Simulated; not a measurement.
## CdAg: 7 runs along one coordinate

System: CdAg (Pm-3m, 2 atoms in the cell).
Method: DFT, PBEsol, PAW with the program's default frozen-core files, scalar-relativistic; elastic constants from stresses of strained cells, no spin polarisation.

The 7 runs differ only in the geometry, by an even scaling of the cell at fixed fractional positions. The structure derives from an entry of the Crystallography Open Database.

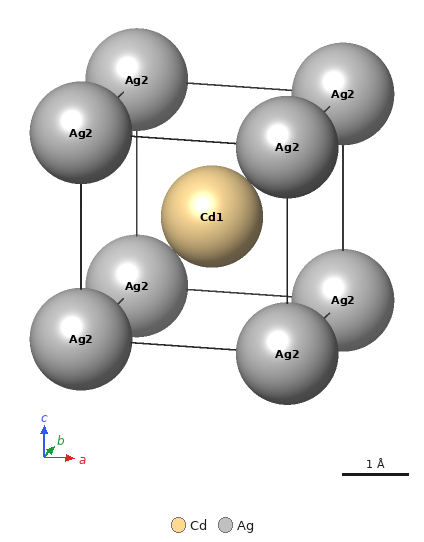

Figure 1. The structure of run 4 (spheres-only view of the cell of the calculation, seen slightly off an axis; atoms are numbered from 1 in the order of the input).

**Input of run 4**
```yaml
crystal:
  lattice:
    - [3.2672715824, 0.0, 0.0]
    - [0.0, 3.2672715824, 0.0]
    - [0.0, 0.0, 3.2672715824]
  atoms:
    - { symbol: Cd, position: [0.5, 0.5, 0.5] }
    - { symbol: Ag, position: [0.0, 0.0, 0.0] }
kpoints:
  mp_grid: { grid: [14, 14, 14] }
scf:
  occupations: { method: fermi_dirac, width: 0.1 }
hamiltonian:
  xc: pbesol
  pseudopotentials: { kind: paw }
elastic:
  mode: relaxed_ion
  stencil: two_point
  amplitude: 0.005
```

Command:
```bash
dft run input.yaml --threads 1 --pin off --max-ram 3072MiB --backend cpu --events-out ev --progress --plain --runs-dir out
```

Run 6 differs from it as follows:
```diff
-    - [3.2672715824, 0.0, 0.0]
-    - [0.0, 3.2672715824, 0.0]
-    - [0.0, 0.0, 3.2672715824]
+    - [3.29766820199, 0.0, 0.0]
+    - [0.0, 3.29766820199, 0.0]
+    - [0.0, 0.0, 3.29766820199]
```

**Results, with one run withheld**

```csv
run,volume per atom (Å³),"free energy per atom, from the lowest run given (meV)",pressure (GPa)
1,16.176,79.86,14.99
2,16.681,40.72,10.01
3,17.036,21.92,7.01
4,17.439,8.10,4.05
5,17.755,2.16,2.01
6,17.930,?,?
7,18.105,0.00,0.01
```

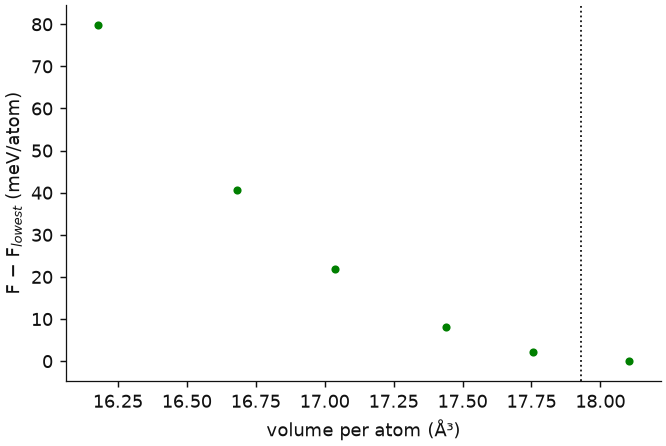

Figure 2. Free energy per atom of the runs given; the dotted line marks run 6.

Estimate the energy of run 6 from the others.

A cubic polynomial in V^(−2/3) (the Birch–Murnaghan form), fitted to the 6 runs given, misses them by at most 0.01 meV per atom. With x = V^(−2/3) − 0.15020 Å⁻², it reads F = 16.165 + 6333.7 x + 6.3657e+05 x² + 3.1356e+06 x³ (meV per atom). At run 6 it gives 0.53 meV per atom, and the run itself gives 0.53. The slope of the fit gives a pressure −dF/dV of 0.98 GPa there, and the run prints 0.98 GPa. The fit has no minimum inside this range.

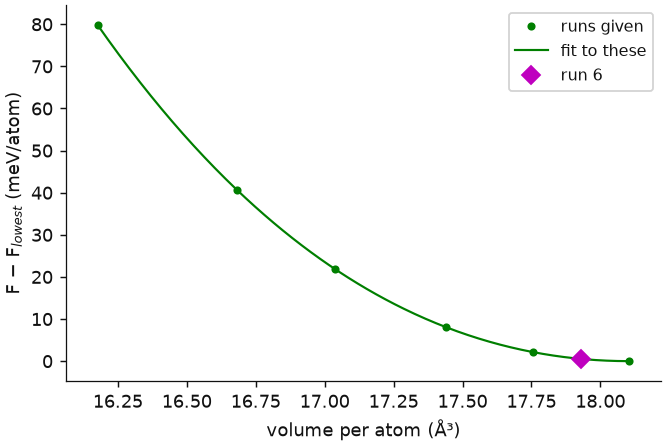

Figure 3. The fit and the withheld run.

**Output, shortened to warnings, some set-up lines, iterations and results (run 6)**
```
Basis set: ecut = 420 eV, 739 PW (Γ), exchange–correlation on 48×48×48 points (8 copies of the dense FFT grid, shifted against one another)
Symmetry: 48 space group operations
k-points: 120 of 2744
Initial density: superposition of atomic densities (neutral atoms: chi_scale 0, normalization atom), corrected by the library's trained network
[...]
SCF iter   1: F=—  HF=-15706.479047 eV  |F-HF|=—  |Δ(HF+E_count)|=         —  Δρ=7.18e-3  dr2=1.45e-2  ethr=1.77e-3  ⟨swp⟩=5.3  Hψ=10923  notcnv=0
SCF iter   2: F=—  HF=-15706.475256 eV  |F-HF|=—  |Δ(HF+E_count)|=   3.79e-3  Δρ=2.09e-3  dr2=1.06e-3  ethr=3.73e-5  ⟨swp⟩=2.7  Hψ=5565  notcnv=0
SCF iter   3: F=—  HF=-15706.474990 eV  |F-HF|=—  |Δ(HF+E_count)|=   2.65e-4  Δρ=7.35e-4  dr2=7.62e-5  ethr=2.72e-6  ⟨swp⟩=2.3  Hψ=4046  notcnv=0  defer=2
SCF iter   4: F=—  HF=-15706.475008 eV  |F-HF|=—  |Δ(HF+E_count)|=   1.75e-5  Δρ=1.14e-4  dr2=3.67e-6  ethr=1.95e-7  ⟨swp⟩=2.9  Hψ=5431  notcnv=0  defer=2
SCF iter   5: F=—  HF=-15706.475013 eV  |F-HF|=—  |Δ(HF+E_count)|=   5.33e-6  Δρ=3.56e-5  dr2=2.87e-7  ethr=9.40e-9  ⟨swp⟩=2.6  Hψ=4785  notcnv=0  defer=2
[... 35 lines ...]
SCF iter   3: F=—  HF=-15706.474830 eV  |F-HF|=—  |Δ(HF+E_count)|=   1.57e-9  Δρ=5.41e-7  dr2=7.79e-11  ethr=2.11e-12  ⟨swp⟩=1.1  Hψ=10984  notcnv=0  defer=4
SCF iter   4: F=—  HF=-15706.474830 eV  |F-HF|=—  |Δ(HF+E_count)|=  2.73e-11  Δρ=3.82e-7  dr2=6.72e-12  ethr=2.00e-13 (applied; sched 1.00e-12)  ⟨swp⟩=2.0  Hψ=13429  notcnv=0 …
SCF iter   5: F=—  HF=-15706.474830 eV  |F-HF|=—  |Δ(HF+E_count)|=  3.09e-11  Δρ=5.18e-8  dr2=4.30e-13  ethr=1.72e-14 (applied; sched 1.00e-12)  ⟨swp⟩=2.2  Hψ=18949  notcnv=0 …
SCF iter   6: F=-15706.474830 eV  HF=-15706.474830 eV  |F-HF|=1.82e-12  |Δ(HF+E_count)|=    0.00e0  Δρ=1.19e-8  dr2=2.35e-14  ethr=1.00e-12  ⟨swp⟩=4.0  Hψ=32549  notcnv=0
SCF 5 converged in 6 iterations: F = -15706.474830 eV  dr2 = 2.35e-14
SCF converged after 10 iterations
Free energy (F): -15706.475013 eV
Harris-Foulkes:  -15706.475013 eV  (|F-HF|=1.82e-12)
Internal energy: -15706.459779 eV  (E = F + TS)
E sigma→0 (E₀):  -15706.467396 eV
Entropy (-TS):   -0.015234 eV (-7.617 meV/atom)
Fermi energy:    17.298609 eV
--- Per-component energies (eV) ---
  E_band       = -585.375188
  E_kinetic    = 1032.610568
  E_local      = -4880.289541  (includes V_loc(G=0)·N_el)
  E_nonlocal   = 117.454946
  E_hartree    = 2274.898171
  E_xc         = -360.306286
  E_vxc        = -456.981711  (∫ρ·V_xc dr)
  E_paw        = -7846.668843  (= ΣΔE_a)
  E_vpaw       = -947.966094  (= ΣTr[D̂ρ^β])
  E_aug_tail   = 0.000298  (compensation charges beyond the density's cutoff)
  E_ewald      = -6044.823791
  E_core_change = 0.664699  (= ΣΔE_core)
  E_smearing   = -0.015234  (= −TS)
  E_closure    = -0.000000  (closes the sum)
  Σ components = -15706.475013   (vs F -15706.475013, Δ=0.00e0)
--- Forces (eV/Å), atoms counted from 1 ---
  atom   1  Cd    -0.00000000    -0.00000000    -0.00000000
  atom   2  Ag     0.00000000    -0.00000000     0.00000000
  max |Σ_I F_I| component: 1.70e-29 eV/Å
--- Stress (GPa, compression-positive) ---
        0.975983      -0.000000       0.000000
       -0.000000       0.975983       0.000000
       -0.000000       0.000000       0.975983
  P = ⅓ Tr σ = 0.9760 GPa (9.760 kbar)
--- Elastic constants: 2 strain directions × 2 members + reference (group order 48) ---
  dense FFT box of the reference and of every strained cell: 24×24×24
  strains applied: 11, 23; error gains: componentwise 1.00 (the most a stress slope's error grows in a printed constant), spectral 1.73 (1 for all six strains in a standard setting)
  C = ∂σ_k/∂η_j (tension-positive GPa; Voigt order 11 22 33 23 13 12):
       105.419    100.933    100.933     -0.000     -0.000     -0.000
       100.933    105.419    100.933     -0.000     -0.000     -0.000
       100.933    100.933    105.419     -0.000     -0.000     -0.000
         0.000      0.000     -0.000     65.192      0.000     -0.000
         0.000      0.000     -0.000      0.000     65.192     -0.000
         0.000     -0.000     -0.000      0.000      0.000     65.192
  reference stress σ⁰ (GPa):     -0.976     -0.976     -0.976     -0.000      0.000      0.000
  C* (energy form; C + prestress term) asymmetry max|C*_kj − C*_jk| = 2.842e-14 GPa — a small one proves nothing (zero by symmetry where the batch's group is 432, −43m or m−3m); a large one is finite-difference/SCF noise where every solve meets its electron count
  moduli (Voigt/Reuss/Hill, GPa): K = 102.43/102.43/102.43   G = 40.01/5.33/22.67   E = 63.34   ν = 0.397
  mechanically stable: yes (min eigenvalue of sym C = 4.49 GPa)
[...]
```

Cost: 7 timed runs behind this (PBEsol elastic-constant; inputs of 2 atoms) took 63 to 66 s of wall time each (median 65 s), on one thread of Arm Neoverse V1. The hosts were shared, and the program was a development build.
